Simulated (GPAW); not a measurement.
# X-ray absorption near the O K edge of CsLiMoO₄

CsLiMoO₄, cubic, space group F4̄3m (No. 216); a = 8.392 Å. The nearest neighbours of the O atom in question are one Mo at 1.76 Å and one Li at 1.87 Å. GPAW gave the spectrum, with LDA and dipole transitions into the empty bands. One of the 7 atoms of the repeated cell carries a full core hole. Each line is drawn as a Gaussian of 0.9 eV full width that widens to 3.5 eV at 25 eV.

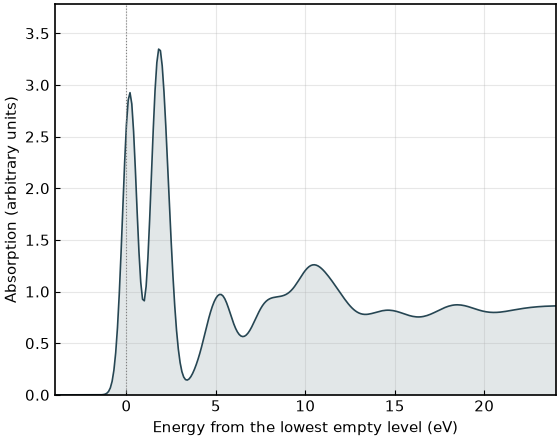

Since the electron starts in a 1s level, only empty states of p character at the O atom show. The strongest maximum lies 1.8 eV above the lowest empty level, with others at 0.2 eV, 5.2 eV, 10.5 eV, 14.6 eV and 18.5 eV (87 %, 29 %, 37 %, 24 % and 26 % of its height). It climbs through half its greatest height at −0.2 eV. The holes repeat every 5.9 Å, close enough that they may still act on each other. The run says nothing on whether this crystal structure is the stable one.

Values given without a source come from calculations.

Measured cost of the runs behind these results (GPAW, LDA, CsLiMoO4, 7 atoms, cutoff 500 eV), all on 4 MPI ranks of Intel Xeon Platinum 8488C (Sapphire Rapids), shared host:

| run | k-mesh | spectrum's k-mesh | empty bands | core hole | wall time |
| --- | --- | --- | --- | --- | --- |
| SCF | 5×5×5 | – | – | – | 14 s |
| core-level spectrum | 4×4×4 | 5×5×5 | 96 | FCH | 36 s |
